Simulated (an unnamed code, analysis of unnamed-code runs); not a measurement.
# Optical absorption band of the F centre in BaF2 (r2SCAN), part 2 of 2

Aim: the optical absorption band of the F centre in BaF2, to be set beside the measurement. Set-up: r2SCAN, 96-site cell, r2SCAN lattice, 500 eV, k: the zone centre alone. The model is a cell of 96 host atoms with 1 F taken out. The excitation energy is a difference of total energies with one electron moved up within one spin channel. A meta-GGA costs about twice a GGA and mends lattice constants and part of the gap.

unnamed code; r2SCAN, 96-site cell, r2SCAN lattice, 500 eV, k: the zone centre alone.

So far, integral of the absolute spin density (μB): step 2 (relaxation, charge 0) 1.03.

## Step 3: Ground state

Both spins' levels are needed to pick the two between which the electron moves, so the ground state is solved with empty bands.

This step: plane-wave PAW DFT, r2SCAN; single point of a defect supercell.

File ground/input.yaml:

```yaml
crystal:
  lattice:
    - [12.38923603, 0.0, 0.0]
    - [0.0, 12.38923603, 0.0]
    - [0.0, 0.0, 12.38923603]
  atoms:
    - { symbol: Ba, position: [-4.725e-06, -4.725e-06, -4.725e-06] }
    - { symbol: Ba, position: [0.000185577, 0.250008831, 0.250008831] }
[... 3 atom lines left out ...]
    - { symbol: F, position: [0.125507675, 0.375, 0.375] }
    - { symbol: F, position: [0.375, 0.125507675, 0.375] }
    - { symbol: F, position: [0.375, 0.375, 0.125507675] }
[... 6 atom lines left out ...]
    - { symbol: Ba, position: [0.247996169, 0.247996169, 0.502003831] }
[... 3 atom lines left out ...]
    - { symbol: F, position: [0.375, 0.375, 0.624492325] }
[... 6 atom lines left out ...]
    - { symbol: Ba, position: [0.247996169, 0.502003831, 0.247996169] }
[... 3 atom lines left out ...]
    - { symbol: F, position: [0.375, 0.624492325, 0.375] }
[... 15 atom lines left out ...]
    - { symbol: F, position: [0.375416042, 0.625383945, 0.625383945] }
[... 2 atom lines left out ...]
    - { symbol: Ba, position: [0.502003831, 0.247996169, 0.247996169] }
[... 3 atom lines left out ...]
    - { symbol: F, position: [0.624492325, 0.375, 0.375] }
[... 2 atom lines left out ...]
    - { symbol: F, position: [0.625383945, 0.124616055, 0.374583958] }
[... 27 atom lines left out ...]
    - { symbol: Ba, position: [0.502003831, 0.502003831, 0.502003831] }
[... 10 atom lines left out ...]
    - { symbol: F, position: [0.875, 0.875, 0.875] }
basis:
  ecutwfc: 500
  xc_grid: 2
hamiltonian:
  xc: r2scan
kpoints:
  mp_grid: { grid: [1, 1, 1] }
magnetization:
  spin_polarized: true
  initial_magnetization: 1
  spin_locking: { lock_magnetization: hard }
scf:
  occupations: { method: fermi_dirac, width: 0.01 }
  max_iter: 120
  n_extra_bands: 30
  lower_state_search: "off"
output:
  forces: true
  eigenvalues: true
  eigenstates: { localisation: true }
checkpoint:
  read: "../relax.run"
  write: "../ground.run"
  compress: false
  write_wavefunctions: true
  write_every: 100000
```

Started as:

```bash
$ dft run input.yaml --threads 2 --pin off --max-ram 4710MiB --backend cpu --events-out ev --progress --plain --runs-dir out
```

Numbers of over 12 decimals in the logs are rounded to 6 here.

The log of the run:

```text
[...]
Warning: the band count 411 (scf.n_extra_bands) hosts the net moment |M| = 1.0000 μB (N_el = 761) but caps the reachable moment at 2·n_bands − N_el = 61.0000 μB, below the 476 bands that the automatic rule leaves for it — a moment growing past the seed, or [...]
[...]
Crystal: 95 atoms, lattice volume = 1901.663 Å³
Basis set: ecut = 500 eV, 48489 PW (Γ), exchange–correlation on 192×192×192 points (8 copies of the dense FFT grid, shifted against one another)
Bands: 411, of which v1, the nominal top of the filled ones, is band 381 counted from 1 (380 counted from 0)
Symmetry: 24 space group operations
[...]
k-points: 1
[...]
--- Forces (eV/Å), atoms counted from 1 ---
  atom   1  Ba     0.00184612     0.00184612     0.00184612
  atom   2  Ba     0.00041577     0.00501657     0.00501657
  [... 3 atoms left out ...]
  atom   6  F     -0.01591635     0.00000000     0.00000000
  atom   7  F      0.00000000    -0.01591635    -0.00000000
  atom   8  F      0.00000000    -0.00000000    -0.01591635
  [... 6 atoms left out ...]
  atom  15  Ba     0.01124867     0.01124867    -0.01124867
  [... 3 atoms left out ...]
  atom  19  F     -0.00000000    -0.00000000     0.01591635
  [... 6 atoms left out ...]
  atom  26  Ba     0.01124867    -0.01124867     0.01124867
  [... 3 atoms left out ...]
  atom  30  F      0.00000000     0.01591635    -0.00000000
  [... 18 atoms left out ...]
  atom  49  Ba    -0.01124867     0.01124867     0.01124867
  [... 3 atoms left out ...]
  atom  53  F      0.01591635     0.00000000     0.00000000
  [... 30 atoms left out ...]
  atom  84  Ba    -0.01124867    -0.01124867    -0.01124867
  [... 11 atoms left out ...]
  max |Σ_I F_I| component: 4.12e-18 eV/Å
--- Band table (eV) ---
[...]
[key lines of the parts left out:]
SCF converged after 2 iterations
Magnetization: 1.0000 μB (381.0000 up, 380.0000 down)
Free energy (F): -242089.525556 eV
Fermi energy:    9.143646 (↑ 9.343708, ↓ 6.181130) eV
```

Wall time 59 s (2 threads of AMD EPYC 9R14 (Zen 4), shared host); peak memory 3.8 GiB.

Read from the output:

```
free energy                           : -242089.5256 eV
total moment                          : 1 μB
integral of the absolute spin density : 1.026 μB
spin contamination                    : 5.62e-4
```

States next to the filling edge at the first k-point, on the run's own zero (eigenstates.tsv). The participation number counts the atoms that a state is spread over, of 95; bands count from 0.

| spin | band | energy (eV) | occupation | participation | largest share on | share |
| --- | --- | --- | --- | --- | --- | --- |
| down | 374 | 2.594 | 1.00 | 47.5 | F8 | 0.05 |
| down | 375 | 2.594 | 1.00 | 46.0 | F59 | 0.04 |
| down | 376 | 2.594 | 1.00 | 48.0 | F19 | 0.04 |
| down | 377 | 2.596 | 1.00 | 48.3 | F23 | 0.05 |
| down | 378 | 2.596 | 1.00 | 47.7 | F35 | 0.05 |
| down | 379 | 2.596 | 1.00 | 49.3 | F59 | 0.04 |
| down | 380 | 9.746 | 0.00 | 36.1 | Ba15 | 0.06 |
| down | 381 | 10.299 | 0.00 | 74.9 | Ba26 | 0.04 |
| down | 382 | 10.299 | 0.00 | 76.9 | Ba15 | 0.03 |
| down | 383 | 10.299 | 0.00 | 75.4 | Ba84 | 0.03 |
| down | 384 | 10.431 | 0.00 | 38.5 | Ba15 | 0.07 |
| up | 375 | 2.593 | 1.00 | 46.8 | F7 | 0.04 |
| up | 376 | 2.593 | 1.00 | 48.3 | F19 | 0.04 |
| up | 377 | 2.595 | 1.00 | 47.5 | F23 | 0.05 |
| up | 378 | 2.595 | 1.00 | 48.8 | F35 | 0.05 |
| up | 379 | 2.595 | 1.00 | 47.6 | F59 | 0.05 |
| up | 380 | 8.542 | 1.00 | 9.5 | Ba15 | 0.15 |
| up | 381 | 10.146 | 0.00 | 86.5 | F41 | 0.01 |
| up | 382 | 10.238 | 0.00 | 49.5 | Ba49 | 0.06 |
| up | 383 | 10.238 | 0.00 | 49.4 | Ba84 | 0.06 |
| up | 384 | 10.238 | 0.00 | 52.7 | Ba15 | 0.05 |
| up | 385 | 10.518 | 0.00 | 60.8 | Ba1 | 0.03 |

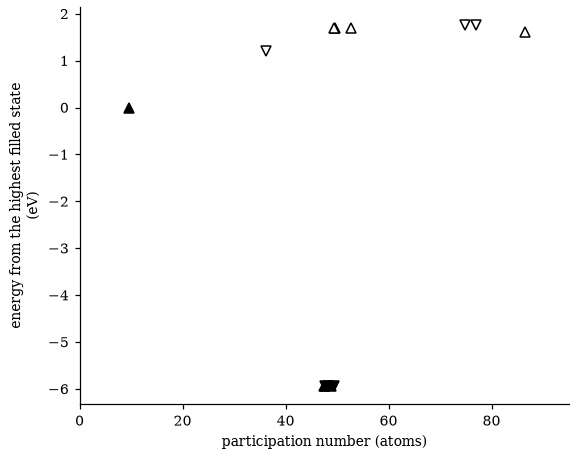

States next to the filling edge at the first k-point: energy against spread. Filled marks are occupied, open marks empty; triangles up and down are the spins.

Under r2SCAN at the zone centre alone, the highest filled state is spin up, spread over 10 of 95 atoms, and the lowest empty one, 1.20 eV above it, is spin down, spread over 36 of 95 atoms.

The atoms' spheres hold 0.16 of the 1 μB, none over 0.03 μB.

## Step 4: Excited state at the ground state's structure

One electron is moved to the upper level and held there by its overlap; at the ground state's structure the energy difference is the vertical absorption.

This step: plane-wave PAW DFT, r2SCAN; single point of a defect supercell.

excited/input.yaml, as its differences from ground/input.yaml of step 3:

```diff
@@ -44,4 +44,9 @@
 scf:
-  occupations: { method: fermi_dirac, width: 0.01 }
-  max_iter: 120
+  occupations:
+    method: fermi_dirac
+    width: 0.01
+    excite:
+      from: { channel: up, k: 0, band: v1, track: overlap }
+      to: { channel: up, k: 0, band: [c2, c4], track: overlap }
+  max_iter: 150
   n_extra_bands: 30
@@ -50,7 +55,5 @@
   forces: true
-  eigenvalues: true
-  eigenstates: { localisation: true }
 checkpoint:
-  read: "../relax.run"
-  write: "../ground.run"
+  read: "../ground.run"
+  write: "../excited.run"
   compress: false
```

The log of the run:

```text
[...]
Crystal: 95 atoms, lattice volume = 1901.663 Å³
Basis set: ecut = 500 eV, 48489 PW (Γ), exchange–correlation on 192×192×192 points (8 copies of the dense FFT grid, shifted against one another)
Bands: 411, of which v1, the nominal top of the filled ones, is band 381 counted from 1 (380 counted from 0)
Symmetry: 24 space group operations
[...]
k-points: 1
Excitation: hole v1 ↑ at k 0, (0, 0, 0); particle c2 to c4 ↑ at k 0, (0, 0, 0); 1.000000e0 electrons a cell; the bands as a deck names them, k counted from 0 among the points solved; in brackets its point in fractional reciprocal coordinates
[...]
--- Forces (eV/Å), atoms counted from 1 ---
  atom   1  Ba     0.01061765     0.01061765     0.01061765
  atom   2  Ba     0.01448529    -0.02301739    -0.02301739
  [... 3 atoms left out ...]
  atom   6  F      0.17463400     0.00000000     0.00000000
  atom   7  F      0.00000000     0.17463400    -0.00000000
  atom   8  F      0.00000000     0.00000000     0.17463400
  [... 6 atoms left out ...]
  atom  15  Ba    -0.20931771    -0.20931771     0.20931771
  [... 3 atoms left out ...]
  atom  19  F      0.00000000     0.00000000    -0.17463400
  [... 6 atoms left out ...]
  atom  26  Ba    -0.20931771     0.20931771    -0.20931771
  [... 3 atoms left out ...]
  atom  30  F      0.00000000    -0.17463400    -0.00000000
  [... 18 atoms left out ...]
  atom  49  Ba     0.20931771    -0.20931771    -0.20931771
  [... 3 atoms left out ...]
  atom  53  F     -0.17463400     0.00000000     0.00000000
  [... 30 atoms left out ...]
  atom  84  Ba     0.20931771     0.20931771     0.20931771
  [... 11 atoms left out ...]
  max |Σ_I F_I| component: 1.26e-16 eV/Å
--- Band table (eV) ---
[...]
[key lines of the parts left out:]
Converged-ψ floor refinement (derivative, response, wavefunction or occupation consumer): ⟨swp⟩=2.5  Hψ=1947  notcnv=0
SCF converged after 17 iterations
Magnetization: 1.0000 μB (381.0000 up, 380.0000 down)
Free energy (F): -242087.806941 eV
Fermi energy:    5.750819 (↑ 6.417475, ↓ 5.747855) eV  (of the remaining states, beside the excitation)
```

It took 2.9 min on 2 threads; peak memory 4.1 GiB; 5.7 min of CPU time.

This step gave:

```yaml
free_energy: -242087.8069 eV
total_moment: 1 μB
integral_of_the_absolute_spin_density: 1.022 μB
spin_contamination: 4.30e-4
```

## Step 5: Outcome

| Item | Value |
| --- | --- |
| difference of the two Kohn-Sham levels | 1.70 eV |
| vertical absorption energy | 1.72 eV |
| time of the whole chain | 10 min on 2 threads |

What this shows: Vertical absorption energy: computed 1.72 eV, measured 2.03 eV; 0.31 eV below the measurement. The excited 2p-like state of an F centre is diffuse and lies near the conduction band, so small cells and semilocal functionals mix it with band states. The measured peak is a vertical transition broadened by phonons.

[Logs are printed without paths, hosts, clocks, repeated set-up lines and the standing remarks that a program may print on its own settings, such as how far it seeks lower states.]

[Hosts, paths, dates, database ids (printed as entryN), source tags and the programs' standing remarks are cut or masked in the printed files.]

[For some hosts the program warned that the k-mesh of the response run may be too coarse for force constants and the static dielectric constant; such warnings are not shown here.]
